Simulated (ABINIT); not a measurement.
# Positron calculation, with input and output: Sn (part 1 of 2)

- system: Sn (2 atoms in the cell)
- method: Kohn-Sham DFT of a periodic cell, LDA, JTH PAW LDA v2.0, no spin polarisation (ABINIT 10.8.3)

The structure derives from an entry of the Crystallography Open Database.

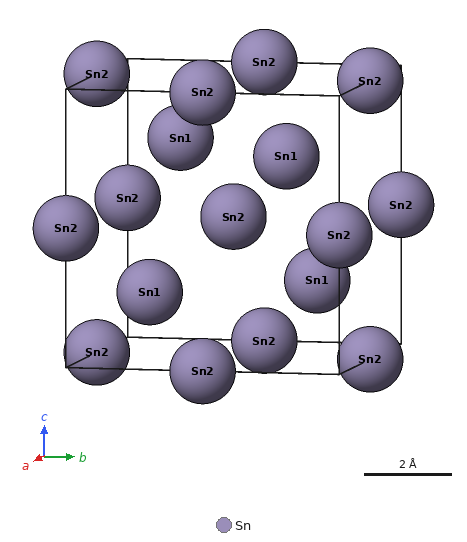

Figure 1. The structure (spheres-only view of the cell 4 times as large as that of the calculation, set on its symmetry axes, seen slightly off an axis; atoms are numbered from 1 in the order of the input).

### The input
```
# Datasets
ndtset 2

# Pseudopotentials
pp_dirpath "./"
pseudos "Sn.LDA_PW-JTH.xml"

# Structure
acell 3*1.0
rprim
     0.0000000000     6.1101323590     6.1101323590
     6.1101323590     0.0000000000     6.1101323590
     6.1101323590     6.1101323590     0.0000000000
ntypat 1
znucl 50
natom 2
typat 1 1
xred
            3/4            3/4            3/4
            1/2            1/2            1/2

# Plane-wave basis
ecut 10.0
pawecutdg 20.0

# Exchange and correlation
ixc 7

# SCF cycle
nstep 80

# Output
iomode 3
prteig 0
prtebands 0
prtwf 0

# Dataset 1: electrons
kptopt1 1
ngkpt1 5 5 5
nshiftk1 1
shiftk1 0.0 0.0 0.0
nband1 18
occopt1 4
tsmear1 0.1 eV
tolvrs1 1.0e-10
prtden1 1

# Dataset 2: positron in the electrons' density
positron2 1
ixcpositron2 11
getden2 1
kptopt2 0
nkpt2 1
kpt2 0.0 0.0 0.0
nband2 1
occopt2 2
occ2 1.0
posocc2 1.0
toldfe2 1.0e-9
optforces2 0
optstress2 0
prtden2 0
```

Hardware: 1 thread of Arm Neoverse V2, 112 GiB of memory available, shared host.

Run as:
```bash
abinit run.abi > log 2>&1
```

### The program's output
```
.Version 10.8.3 of ABINIT
 DATASET    1 : space group Fd -3 m (#227); Bravais cF (face-center cubic)
================================================================================
 Values of the parameters that define the memory need for DATASET  1.
     intxc =       0    ionmov =       0      iscf =      17    lmnmax =      18
     lnmax =       6     mgfft =      27  mpssoang =       3    mqgrid =    3001
     natom =       2  nloc_mem =       2    nspden =       1   nspinor =       1
    nsppol =       1      nsym =      48    n1xccc =       1    ntypat =       1
    occopt =       4   xclevel =       1
       mpw =         696          nfft =       19683          nkpt =          10
 PAW method is used; the additional fine FFT grid is defined by:
   mgfftf=        36    nfftf =     46656
================================================================================
================================================================================

 DATASET    2 : space group Fd -3 m (#227); Bravais cF (face-center cubic)
================================================================================
 Values of the parameters that define the memory need for DATASET  2.
     intxc =       0    ionmov =       0      iscf =      17    lmnmax =      18
     lnmax =       6     mgfft =      27  mpssoang =       3    mqgrid =    3001
     natom =       2  nloc_mem =       2    nspden =       1   nspinor =       1
    nsppol =       1      nsym =      48    n1xccc =       1    ntypat =       1
    occopt =       2   xclevel =       1
       mpw =         351          nfft =       19683          nkpt =           1
 PAW method is used; the additional fine FFT grid is defined by:
   mgfftf=        36    nfftf =     46656
================================================================================
================================================================================

--------------------------------------------------------------------------------
------------- Echo of variables that govern the present computation ------------
--------------------------------------------------------------------------------
 -outvars: echo values of preprocessed input variables --------
            acell      1.0000000000E+00  1.0000000000E+00  1.0000000000E+00 Bohr
              amu      1.18710000E+02
             ecut      1.00000000E+01 Hartree
           getden1          0
           getden2          1
              ixc           7
      ixcpositron1          1
      ixcpositron2         11
           jdtset        1    2
           kptopt1          1
           kptopt2          0
         kptrlatt        5    0    0      0    5    0      0    0    5
          kptrlen1     4.32051602E+01
          kptrlen2     3.00000000E+01
            natom           2
            nband1         18
            nband2          1
           ndtset           2
            ngfft          27      27      27
          ngfftdg          36      36      36
             nkpt1         10
             nkpt2          1
            nstep          80
             nsym          48
           ntypat           1
           occopt1          4
           occopt2          2
        optforces1          2
        optforces2          0
        optstress1          1
        optstress2          0
        pawecutdg      2.00000000E+01 Hartree
         positron1          0
         positron2          1
           prtden1          1
           prtden2          0
        prtebands           0
           prteig           0
            prtwf           0
            rprim      0.0000000000E+00  6.1101323590E+00  6.1101323590E+00
                       6.1101323590E+00  0.0000000000E+00  6.1101323590E+00
                       6.1101323590E+00  6.1101323590E+00  0.0000000000E+00
           shiftk1     0.00000000E+00  0.00000000E+00  0.00000000E+00
           shiftk2     5.00000000E-01  5.00000000E-01  5.00000000E-01
          spgroup         227
           toldfe1     0.00000000E+00 Hartree
           toldfe2     1.00000000E-09 Hartree
           tolvrs1     1.00000000E-10
           tolvrs2     0.00000000E+00
           tsmear1     3.67493222E-03 Hartree
           tsmear2     1.00000000E-02 Hartree
            typat      1  1
           useylm           1
           xangst      4.8500141967E+00  4.8500141967E+00  4.8500141967E+00
                       3.2333427978E+00  3.2333427978E+00  3.2333427978E+00
            xcart      9.1651985385E+00  9.1651985385E+00  9.1651985385E+00
                       6.1101323590E+00  6.1101323590E+00  6.1101323590E+00
             xred      7.5000000000E-01  7.5000000000E-01  7.5000000000E-01
                       5.0000000000E-01  5.0000000000E-01  5.0000000000E-01
            znucl       50.00000

================================================================================

 chkinp: Checking input parameters for consistency, jdtset=   1.

 chkinp: Checking input parameters for consistency, jdtset=   2.

================================================================================
== DATASET  1 ==================================================================

--- !DatasetInfo
iteration_state: {dtset: 1, }
dimensions: {natom: 2, nkpt: 10, mband: 18, nsppol: 1, nspinor: 1, nspden: 1, mpw: 696, }
cutoff_energies: {ecut:  10.0, pawecutdg:  20.0, }
electrons: {nelect:   2.80000000E+01, charge:   0.00000000E+00, occopt:   4.00000000E+00, tsmear:   3.67493222E-03, }
meta: {optdriver: 0, ionmov: 0, optcell: 0, iscf: 17, paral_kgb: 0, }
...

 Exchange-correlation functional for the present dataset will be:
  LDA: Perdew-Wang 92 LSD fit to Ceperley-Alder data - ixc=7
  J.P.Perdew and Y.Wang, PRB 45, 13244 (1992)

 Real(R)+Recip(G) space primitive vectors, cartesian coordinates (Bohr,Bohr^-1):
 R(1)=  0.0000000  6.1101324  6.1101324  G(1)= -0.0818313  0.0818313  0.0818313
 R(2)=  6.1101324  0.0000000  6.1101324  G(2)=  0.0818313 -0.0818313  0.0818313
 R(3)=  6.1101324  6.1101324  0.0000000  G(3)=  0.0818313  0.0818313 -0.0818313
 Unit cell volume ucvol=  4.5622791E+02 bohr^3
 Angles (23,13,12)=  6.00000000E+01  6.00000000E+01  6.00000000E+01 degrees

 Coarse grid specifications (used for wave-functions):

 getcut: wavevector=  0.0000  0.0000  0.0000  ngfft=  27  27  27
         ecut(hartree)=     10.000   => boxcut(ratio)=   2.11682

 Fine grid specifications (used for densities):

 getcut: wavevector=  0.0000  0.0000  0.0000  ngfft=  36  36  36
         ecut(hartree)=     20.000   => boxcut(ratio)=   2.06946

--- Pseudopotential description ------------------------------------------------
- pspini: atom type   1  psp file is ./Sn.LDA_PW-JTH.xml
 Pseudopotential format is: paw10
 basis_size (lnmax)=  6 (lmn_size= 18), orbitals=   0   0   1   1   2   2
 Spheres core radius: rc_sph= 2.51086398
 Shapefunction is BESSEL type: shapef(r,l)=aa(1,l)*jl(q(1,l)*r)+aa(2,l)*jl(q(2,l)*r)
 Radius for shape functions =  1.40702157
 Compensation charge density is not taken into account in XC energy/potential

   1.38152070E+03                                ecore*ucvol(ha*bohr**3)
--------------------------------------------------------------------------------

================================================================================

--- !BeginCycle
iteration_state: {dtset: 1, }
solver: {iscf: 17, nstep: 80, nline: 4, wfoptalg: 10, }
tolerances: {tolvrs: 1.00E-10, }
...

     iter   Etot(hartree)      deltaE(h)  residm     nres2
 ETOT  1  -139.54747390339    -1.395E+02 1.156E-01 1.281E+00
 ETOT  2  -139.61635589863    -6.888E-02 4.832E-03 1.275E-01
 ETOT  3  -139.61576827206     5.876E-04 7.824E-04 2.735E-02
 ETOT  4  -139.61554121691     2.271E-04 4.529E-04 1.046E-03
 ETOT  5  -139.61554603524    -4.818E-06 1.075E-04 7.496E-05
 ETOT  6  -139.61554664160    -6.064E-07 6.338E-05 4.982E-06
 ETOT  7  -139.61554665202    -1.042E-08 1.549E-05 7.560E-07
 ETOT  8  -139.61554665047     1.550E-09 8.937E-06 1.614E-08
 ETOT  9  -139.61554665062    -1.522E-10 2.279E-06 5.086E-10
 ETOT 10  -139.61554665062     3.979E-12 1.276E-06 3.948E-12

 At SCF step   10       nres2   =  3.95E-12 < tolvrs=  1.00E-10 =>converged.

 Cartesian components of stress tensor (hartree/bohr^3)
  sigma(1 1)=  1.80603293E-03  sigma(3 2)=  0.00000000E+00
  sigma(2 2)=  1.80603293E-03  sigma(3 1)=  0.00000000E+00
  sigma(3 3)=  1.80603293E-03  sigma(2 1)=  0.00000000E+00

--- !ResultsGS
iteration_state: {dtset: 1, }
comment   : Summary of ground state results
lattice_vectors:
- [  0.0000000,   6.1101324,   6.1101324, ]
- [  6.1101324,   0.0000000,   6.1101324, ]
- [  6.1101324,   6.1101324,   0.0000000, ]
lattice_lengths: [   8.64103,    8.64103,    8.64103, ]
lattice_angles: [ 60.000,  60.000,  60.000, ] # degrees, (23, 13, 12)
lattice_volume:   4.5622791E+02
convergence: {deltae:  3.979E-12, res2:  3.948E-12, residm:  1.276E-06, diffor: null, }
etotal    :  -1.39615547E+02
entropy   :   0.00000000E+00
fermie    :   1.56019105E-01
cartesian_stress_tensor: # hartree/bohr^3
- [  1.80603293E-03,   0.00000000E+00,   0.00000000E+00, ]
- [  0.00000000E+00,   1.80603293E-03,   0.00000000E+00, ]
- [  0.00000000E+00,   0.00000000E+00,   1.80603293E-03, ]
pressure_GPa:  -5.3135E+01
xred      :
- [  7.5000E-01,   7.5000E-01,   7.5000E-01, Sn]
- [  5.0000E-01,   5.0000E-01,   5.0000E-01, Sn]
cartesian_forces: # hartree/bohr
- [ -0.00000000E+00,  -0.00000000E+00,  -0.00000000E+00, ]
- [ -0.00000000E+00,  -0.00000000E+00,  -0.00000000E+00, ]
force_length_stats: {min:   0.00000000E+00, max:   0.00000000E+00, mean:   0.00000000E+00, }
...

 Integrated electronic density in atomic spheres:
 ------------------------------------------------
 Atom  Sphere_radius  Integrated_density
    1        2.51086         12.04134704
    2        2.51086         12.04134704

================================================================================

 ----iterations are completed or convergence reached----

 Mean square residual over all n,k,spin=   11.694E-09; max=  12.758E-07
 reduced coordinates (array xred) for    2 atoms
       0.750000000000      0.750000000000      0.750000000000
       0.500000000000      0.500000000000      0.500000000000
 rms dE/dt=  0.0000E+00; max dE/dt=  0.0000E+00; dE/dt below (all hartree)
    1       0.000000000000      0.000000000000      0.000000000000
    2       0.000000000000      0.000000000000      0.000000000000

 cartesian coordinates (angstrom) at end:
    1      4.85001419668538     4.85001419668538     4.85001419668538
    2      3.23334279779025     3.23334279779025     3.23334279779025
```
